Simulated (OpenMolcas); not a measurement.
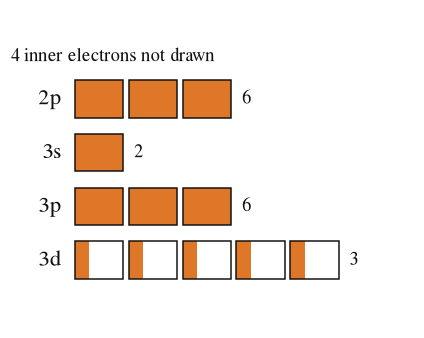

*The outer shells of the leading configuration of the lowest level: a box for each of the 2l + 1 orbitals, shaded by the share of the shell that is filled, with the electron count at the right.*

# Run report: Cr³⁺, multiconfigurational calculation

- system: Cr³⁺, among 4 point charges of −1.5 e at 1.95 Å, square (D4h), whose field is part of the energies.
- method: state-averaged CASSCF, active space 3 electrons in the shell 3d, basis ANO-RCC-VDZP, DKH2 scalar Hamiltonian, spin-orbit coupling by RASSI with atomic mean-field integrals (OpenMolcas)

## Results in brief

| quantity | value |
| --- | --- |
| outcome | converged |
| energy of the lowest spin-free term | −1052.66858 hartree |
| energy of the lowest spin-orbit level | −1052.67048 hartree |
| largest spread among components of a term | 0.0 cm⁻¹ |
| hardware | 1 thread of Arm Neoverse V1, 24 GiB of memory available, shared host |
| wall time | 9.8 s |

## Remarks

Without dynamic correlation the splittings between terms come out too large, often by 20 to 50 %. To bear in mind: point charges lack covalency, field too small at true ligand charges.

## Input file
```
&GATEWAY
Coord
1

Cr 0.0 0.0 0.0
Basis=ANO-RCC-VDZP
Group=XYZ
NoMove
AngMom=0.0 0.0 0.0
AMFI
XField
2 Angstrom 0
1.950000 0.000000 0.000000 -1.500000
0.000000 1.950000 0.000000 -1.500000
&SEWARD
&RASSCF
FileOrb=start.orb
Symmetry=1
Spin=4
nActEl=3 0 0
Inactive=3 6
Ras2=5 0
CIRoot=10 10 1
SDav=10
CIMx=300
Iter=120 100
PrWF=0.3
OrbListing=Nothing
MaxOrb=0
>>> COPY $Project.JobIph JOB001
&RASSCF
FileOrb=start.orb
Symmetry=1
Spin=2
nActEl=3 0 0
Inactive=3 6
Ras2=5 0
CIRoot=40 40 1
SDav=40
CIMx=300
Iter=120 100
PrWF=0.3
OrbListing=Nothing
MaxOrb=0
>>> COPY $Project.JobIph JOB002
&RASSI
NrOfJobIphs=2 10 40
1 2 3 4 5 6 7 8 9 10
1 2 3 4 5 6 7 8 9 10 11 12 13 14 15 16 17 18 19 20 21 22 23 24 25 26 27
28 29 30 31 32 33 34 35 36 37 38 39 40
IphNames
JOB001
JOB002
EJob
SpinOrbit
DIPRint=1.0
SOCoupling=1000.0
Subsets=2
Property=9
'ANGMOM' 1 'ANGMOM' 2 'ANGMOM' 3 'MLTPL  1' 1 'MLTPL  1' 2 'MLTPL  1' 3
'AMFI' 1 'AMFI' 2 'AMFI' 3
SOProperty=3
'ANGMOM' 1 'ANGMOM' 2 'ANGMOM' 3
```

The file start.orb holds starting orbitals from an earlier step. A driver script formed the levels outside the program, from RASSI's spin-orbit matrix and the active-space energies, averaged over the components of each term or state.

Launched with:
```bash
OMP_NUM_THREADS=1 MOLCAS_MEM=1689 MOLCAS_PROJECT=a pymolcas a.inp > a.log  # once for each step of the input, in one work folder
```

## Output (extracts)
```
--- SEWARD ---
Basis set label: CR.ANO-RCC...5S4P2D1F.

      Electronic valence basis set:
      ------------------
      Associated Effective Charge  24.000000 au
      Associated Actual Charge     24.000000 au
      Nuclear Model: Point charge

      Shell  nPrim  nBasis  Cartesian Spherical Contaminant
         s      21       5        X
         p      15       4        X
         d      10       2                 X
         f       6       1                 X
                  Relativistic Douglas-Kroll-Hess integrals:
                    - DKH order of Hamiltonian: 2
                    - DKH order of Properties : 0
                  Atomic mean-field integrals
--- RASSCF ---
Wave function specifications:
      -----------------------------

      Number of closed shell electrons          18
      Number of electrons in active shells       3
      Max number of holes in RAS1 space          0
      Max nr of electrons in RAS3 space          0
      Number of inactive orbitals                9
      Number of active orbitals                  5
      Number of secondary orbitals              20
      Spin quantum number                      1.5
      State symmetry                             1
Orbital specifications:
      -----------------------

      Symmetry species                           1   2
                                                ag  au
      Frozen orbitals                            0   0
      Inactive orbitals                          3   6
      Active orbitals                            5   0
      RAS1 orbitals                              0   0
      RAS2 orbitals                              5   0
      RAS3 orbitals                              0   0
      Secondary orbitals                         7  13
      Deleted orbitals                           0   0
      Number of basis functions                 15  19
      Number of CSFs                            10
      Number of root(s) required                10
      Iter CI   SX   CI       RASSCF       Energy    max ROT     max BLB   max BLB  Level Ln srch  Step   QN
          iter iter root      energy       change     param      element    value   shift minimum  type update
 Nr of preliminary CI iterations:   1
      Total energies have been shifted. Add                -1000.00 au
        1   1    7    0   -52.37639557    0.00E+00   2.42E-01*   4  10 2 -3.95E-01*  0.06   0.00    SX    NO
        2   1    7    0   -52.60571980   -2.29E-01* -5.86E-02    6  12 2  2.20E-01*  0.34   0.00    SX    NO
        3   1    7    0   -52.62653535   -2.08E-02*  2.49E-02    4  10 2 -4.83E-02*  0.22   0.00    SX    NO
        4   1    6    0   -52.62868903   -2.15E-03* -9.57E-03    6  12 2  2.53E-02*  0.27   0.00    SX    NO
        5   1    6    0   -52.62904946   -3.60E-04* -2.68E-03    4  10 2 -8.93E-03*  0.25   0.72    QN   YES
        6   1    5    0   -52.62911601   -6.66E-05* -1.39E-04    6   9 2 -1.71E-04*  0.25   1.01    QN   YES
        7   1    4    0   -52.62911607   -5.96E-08*  3.99E-05    6  12 2  5.59E-05   0.25   1.25    QN   YES
        8   1    3    0   -52.62911607   -3.10E-09  -3.12E-06    6   9 2 -2.06E-06   0.25   1.01    QN   YES
      Convergence after  8 iterations
        9   1    3    0   -52.62911607   -5.23E-12  -3.12E-06    4  10 2 -5.25E-07   0.25   1.01    QN   YES
      Natural orbitals and occupation numbers for root  1
      sym 1:   0.839750   0.160250   1.000000   0.839750   0.160250
      Natural orbitals and occupation numbers for root  2
      sym 1:   0.839750   0.839750   1.000000   0.160250   0.160250
      Natural orbitals and occupation numbers for root  3
      sym 1:   1.000000   1.000000  -0.000000   1.000000   0.000000
::    RASSCF root number  1 Total energy:  -1052.66858012
::    RASSCF root number  2 Total energy:  -1052.66858012
::    RASSCF root number  3 Total energy:  -1052.66392726
::    RASSCF root number  4 Total energy:  -1052.66062963
::    RASSCF root number  5 Total energy:  -1052.64755125
::    RASSCF root number  6 Total energy:  -1052.64755125
::    RASSCF root number  7 Total energy:  -1052.64676958
::    RASSCF root number  8 Total energy:  -1052.58849521
::    RASSCF root number  9 Total energy:  -1052.54953816
::    RASSCF root number 10 Total energy:  -1052.54953816
--- RASSCF ---
Wave function specifications:
      -----------------------------

      Number of closed shell electrons          18
      Number of electrons in active shells       3
      Max number of holes in RAS1 space          0
      Max nr of electrons in RAS3 space          0
      Number of inactive orbitals                9
      Number of active orbitals                  5
      Number of secondary orbitals              20
      Spin quantum number                      0.5
      State symmetry                             1
Orbital specifications:
      -----------------------

      Symmetry species                           1   2
                                                ag  au
      Frozen orbitals                            0   0
      Inactive orbitals                          3   6
      Active orbitals                            5   0
      RAS1 orbitals                              0   0
      RAS2 orbitals                              5   0
      RAS3 orbitals                              0   0
      Secondary orbitals                         7  13
      Deleted orbitals                           0   0
      Number of basis functions                 15  19
      Number of CSFs                            40
      Number of root(s) required                40
      Iter CI   SX   CI       RASSCF       Energy    max ROT     max BLB   max BLB  Level Ln srch  Step   QN
          iter iter root      energy       change     param      element    value   shift minimum  type update
 Nr of preliminary CI iterations:   1
      Total energies have been shifted. Add                -1000.00 au
        1   1    6    0   -52.51418465    0.00E+00   1.49E-02    8  15 1 -1.31E-02*  0.24   0.00    SX    NO
        2   1    6    0   -52.51520601   -1.02E-03* -2.89E-03    4  12 2 -1.52E-02*  0.21   0.00    SX    NO
        3   1    6    0   -52.51530528   -9.93E-05* -1.93E-03    4  12 2  3.60E-03*  0.22   0.00    SX    NO
        4   1    6    0   -52.51532046   -1.52E-05*  6.75E-04    4  12 2 -2.16E-03*  0.22   0.00    SX    NO
        5   1    5    0   -52.51532313   -2.67E-06* -2.29E-04    4  12 2  8.20E-04*  0.22   0.70    QN   YES
        6   1    4    0   -52.51532374   -6.15E-07* -7.47E-06    3  10 1 -1.84E-05   0.22   1.01    QN   YES
        7   1    3    0   -52.51532375   -5.93E-10  -1.91E-06    3  10 1 -4.69E-06   0.22   1.26    QN   YES
      Convergence after  7 iterations
        8   1    3    0   -52.51532375   -2.75E-11  -1.91E-06    5   8 2  4.37E-08   0.22   1.26    QN   YES
      Natural orbitals and occupation numbers for root  1
      sym 1:   0.149348   0.906451   0.986120   0.371346   0.586736
      Natural orbitals and occupation numbers for root  2
      sym 1:   0.149348   0.371346   0.986120   0.906451   0.586736
      Natural orbitals and occupation numbers for root  3
      sym 1:   0.188274   0.873320   0.505018   0.873320   0.560068
::    RASSCF root number  1 Total energy:  -1052.58992014
::    RASSCF root number  2 Total energy:  -1052.58992014
::    RASSCF root number  3 Total energy:  -1052.58912308
::    RASSCF root number  4 Total energy:  -1052.58854229
::    RASSCF root number  5 Total energy:  -1052.58537267
::    RASSCF root number  6 Total energy:  -1052.58294015
::    RASSCF root number  7 Total energy:  -1052.58294015
::    RASSCF root number  8 Total energy:  -1052.58183153
::    RASSCF root number  9 Total energy:  -1052.57653226
::    RASSCF root number 10 Total energy:  -1052.57653226
::    RASSCF root number 11 Total energy:  -1052.57585972
::    RASSCF root number 12 Total energy:  -1052.57167594
::    RASSCF root number 13 Total energy:  -1052.57089801
::    RASSCF root number 14 Total energy:  -1052.57054373
::    RASSCF root number 15 Total energy:  -1052.56798542
::    RASSCF root number 16 Total energy:  -1052.56798542
::    RASSCF root number 17 Total energy:  -1052.55572363
::    RASSCF root number 18 Total energy:  -1052.54706603
::    RASSCF root number 19 Total energy:  -1052.54575510
::    RASSCF root number 20 Total energy:  -1052.54575510
::    RASSCF root number 21 Total energy:  -1052.53929004
::    RASSCF root number 22 Total energy:  -1052.53288722
::    RASSCF root number 23 Total energy:  -1052.52900933
::    RASSCF root number 24 Total energy:  -1052.52900933
::    RASSCF root number 25 Total energy:  -1052.52230284
::    RASSCF root number 26 Total energy:  -1052.50983926
::    RASSCF root number 27 Total energy:  -1052.50530201
::    RASSCF root number 28 Total energy:  -1052.50530201
::    RASSCF root number 29 Total energy:  -1052.47314427
::    RASSCF root number 30 Total energy:  -1052.46610180
--- RASSI ---
SPIN-FREE ENERGIES:
  (Shifted by EMIN (a.u.) =      -1052.6685801150)

 SF State       Relative EMIN(au)   Rel lowest level(eV)    D:o, cm**(-1)      L_eff

     1             0.0000000000        0.0000000000              0.0000         3.0
     2             0.0000000000        0.0000000000              0.0000         3.0
     3             0.0046528504        0.1266105107           1021.1826         3.0
     4             0.0079504871        0.2163437747           1744.9302         2.6
     5             0.0210288637        0.5722245326           4615.3021         2.9
     6             0.0210288637        0.5722245326           4615.3021         2.9
     7             0.0218105309        0.5934947792           4786.8582         3.0
    11             0.0786599740        2.1404469352          17263.8688         3.9
    12             0.0786599740        2.1404469352          17263.8688         3.9
    13             0.0794570339        2.1621360389          17438.8032         4.0
    14             0.0800378264        2.1779402082          17566.2724         4.1
     8             0.0800849067        2.1792213298          17576.6054         1.8
    15             0.0832074476        2.2641899949          18261.9239         4.8
    16             0.0856399651        2.3303821675          18795.7998         4.5
    17             0.0856399651        2.3303821675          18795.7998         4.5
    18             0.0867485868        2.3605493006          19039.1141         3.9
    19             0.0920478584        2.5047498274          20202.1698         4.2
    20             0.0920478584        2.5047498274          20202.1698         4.2
    21             0.0927203961        2.5230505118          20349.7748         3.8
    22             0.0969041774        2.6368970007          21268.0086         4.2
    23             0.0976821045        2.6580654761          21438.7439         4.0
    24             0.0980363844        2.6677059232          21516.4993         4.1
    25             0.1005946970        2.7373211543          22077.9840         2.0
    26             0.1005946970        2.7373211543          22077.9840         2.0
    27             0.1128564839        3.0709813739          24769.1352         3.2
     9             0.1190419512        3.2392965144          26126.6884         1.2
    10             0.1190419512        3.2392965144          26126.6884         1.2
    28             0.1215140852        3.3065667077          26669.2591         3.4
    29             0.1228250168        3.3422389719          26956.9753         4.5
    30             0.1228250168        3.3422389719          26956.9753         4.5
    31             0.1292900717        3.5181620792          28375.8908         1.7
    32             0.1356928911        3.6923916694          29781.1472         3.9
    33             0.1395707836        3.7979145023          30632.2463         2.9
    34             0.1395707836        3.7979145023          30632.2463         2.9
    35             0.1462772760        3.9804074553          32104.1512         4.8
    36             0.1587408557        4.3195587383          34839.5908         3.5
    37             0.1632781037        4.4430235458          35835.4016         4.8
    38             0.1632781037        4.4430235458          35835.4016         4.8
    39             0.1954358472        5.3180803250          42893.2105         3.0
    40             0.2024783117        5.5097155465          44438.8528         3.0
Eigenvalues of complex Hamiltonian:
   -----------------------------------
  (Shifted by EMIN (a.u.) =      -1052.6685801150)

 SO State       Relative EMIN(au)   Rel lowest level(eV)    D:o, cm**(-1)     J-value

     1            -0.0019001605        0.0000000000              0.0000         1.6
     2            -0.0019001605        0.0000000000              0.0000         1.6
     3            -0.0007903331        0.0301999402            243.5789         2.0
     4            -0.0007903331        0.0301999402            243.5789         2.0
     5             0.0002690625        0.0590275638            476.0894         1.9
     6             0.0002690625        0.0590275638            476.0894         1.9
     7             0.0015017770        0.0925714336            746.6390         1.9
     8             0.0015017770        0.0925714336            746.6390         1.9
     9             0.0046659291        0.1786723999           1441.0901         2.8
    10             0.0046659291        0.1786723999           1441.0901         2.8
    11             0.0048848003        0.1846281877           1489.1268         3.2
    12             0.0048848003        0.1846281877           1489.1268         3.2
    13             0.0077887674        0.2636491587           2126.4739         2.9
    14             0.0077887674        0.2636491587           2126.4739         2.9
    15             0.0078266798        0.2646808077           2134.7947         2.7
    16             0.0078266798        0.2646808077           2134.7947         2.7
    17             0.0199464155        0.5944756178           4794.7692         1.9
    18             0.0199464155        0.5944756178           4794.7692         1.9
    19             0.0203778745        0.6062162138           4889.4635         2.4
    20             0.0203778745        0.6062162138           4889.4635         2.4
    21             0.0208337578        0.6186214319           4989.5183         2.9
    22             0.0208337578        0.6186214319           4989.5183         2.9
    23             0.0213088812        0.6315501971           5093.7959         3.1
    24             0.0213088812        0.6315501971           5093.7959         3.1
    25             0.0225185885        0.6644680107           5359.2959         3.4
    26             0.0225185885        0.6644680107           5359.2959         3.4
    27             0.0230654576        0.6793490768           5479.3198         3.8
    28             0.0230654576        0.6793490768           5479.3198         3.8
    29             0.0778464004        2.1700144688          17502.3470         3.7
    30             0.0778464004        2.1700144688          17502.3470         3.7
    31             0.0786817576        2.1927456980          17685.6868         3.3
    32             0.0786817576        2.1927456980          17685.6868         3.3
    33             0.0789103087        2.1989648901          17735.8479         3.8
    34             0.0789103087        2.1989648901          17735.8479         3.8
    35             0.0798521855        2.2245946622          17942.5660         3.1
    36             0.0798521855        2.2245946622          17942.5660         3.1
    37             0.0800053217        2.2287617114          17976.1755         3.2
    38             0.0800053217        2.2287617114          17976.1755         3.2
    39             0.0800824567        2.2308606606          17993.1047         2.6
    40             0.0800824567        2.2308606606          17993.1047         2.6
    41             0.0836115892        2.3268932482          18767.6597         4.9
Weights of the five most important spin-orbit-free states for each spin-orbit state.

 SO State  Total energy (au)           Spin-free states, spin, and weights
 -------------------------------------------------------------------------------------------------------
    1        -0.001900       2 1.5  0.4858    1 1.5  0.4858    3 1.5  0.0258    6 1.5  0.0008    5 1.5  0.0008
    2        -0.001900       1 1.5  0.4858    2 1.5  0.4858    3 1.5  0.0258    5 1.5  0.0008    6 1.5  0.0008
    3        -0.000790       1 1.5  0.4850    2 1.5  0.4850    3 1.5  0.0266    4 1.5  0.0026    7 1.5  0.0002
    4        -0.000790       2 1.5  0.4850    1 1.5  0.4850    3 1.5  0.0266    4 1.5  0.0026    7 1.5  0.0002
    5         0.000269       2 1.5  0.4745    1 1.5  0.4745    3 1.5  0.0441    4 1.5  0.0059    6 1.5  0.0004
    6         0.000269       1 1.5  0.4745    2 1.5  0.4745    3 1.5  0.0441    4 1.5  0.0059    6 1.5  0.0004
    7         0.001502       1 1.5  0.4949    2 1.5  0.4949    4 1.5  0.0064    5 1.5  0.0017    6 1.5  0.0017
    8         0.001502       2 1.5  0.4949    1 1.5  0.4949    4 1.5  0.0064    6 1.5  0.0017    5 1.5  0.0017
    9         0.004666       3 1.5  0.9469    1 1.5  0.0220    2 1.5  0.0220    7 1.5  0.0074    5 1.5  0.0005
   10         0.004666       3 1.5  0.9469    1 1.5  0.0220    2 1.5  0.0220    7 1.5  0.0074    6 1.5  0.0005
   11         0.004885       3 1.5  0.9439    1 1.5  0.0259    2 1.5  0.0259    5 1.5  0.0015    6 1.5  0.0015
   12         0.004885       3 1.5  0.9439    1 1.5  0.0259    2 1.5  0.0259    5 1.5  0.0015    6 1.5  0.0015
```

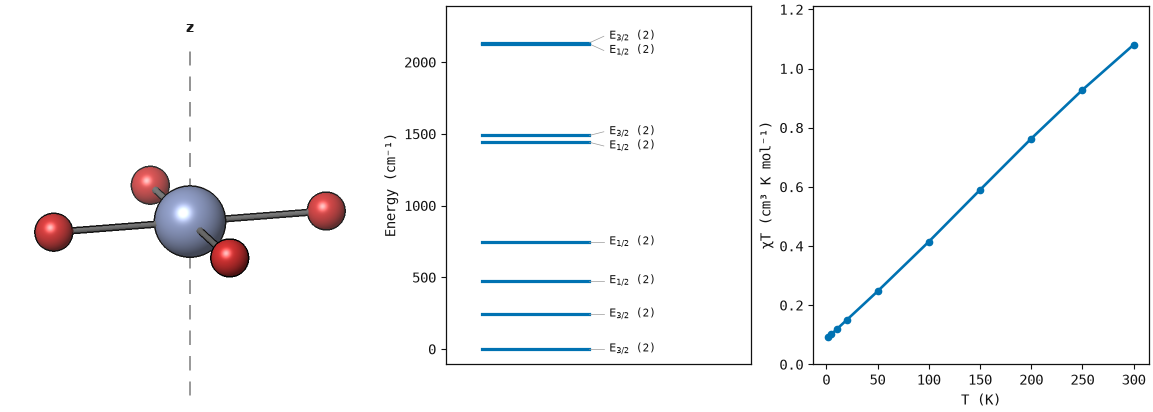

*Cr³⁺ (3d³) among 4 point charges of −1.5 e at 1.95 Å, arranged as: square (D4h), with its levels and susceptibility. Labels give the representation in O, Td, D4 or D3 as the site allows (double group for half-integer spin) where it could be assigned and, in brackets, the degeneracy; spin-free states, where drawn, share the zero of the spin-orbit levels. Powder susceptibility by Van Vleck's formula.*

The ground level is E₃/₂, a Kramers doublet, 100 % from states of spin multiplicity 4. Its principal g values are 0.90, 0.90 and 1.06. The next level lies at 244 cm⁻¹ (E₃/₂). χT is 0.0924 cm³ K mol⁻¹ at 2 K and 1.08 at 300 K, an effective moment of 2.94 μB.
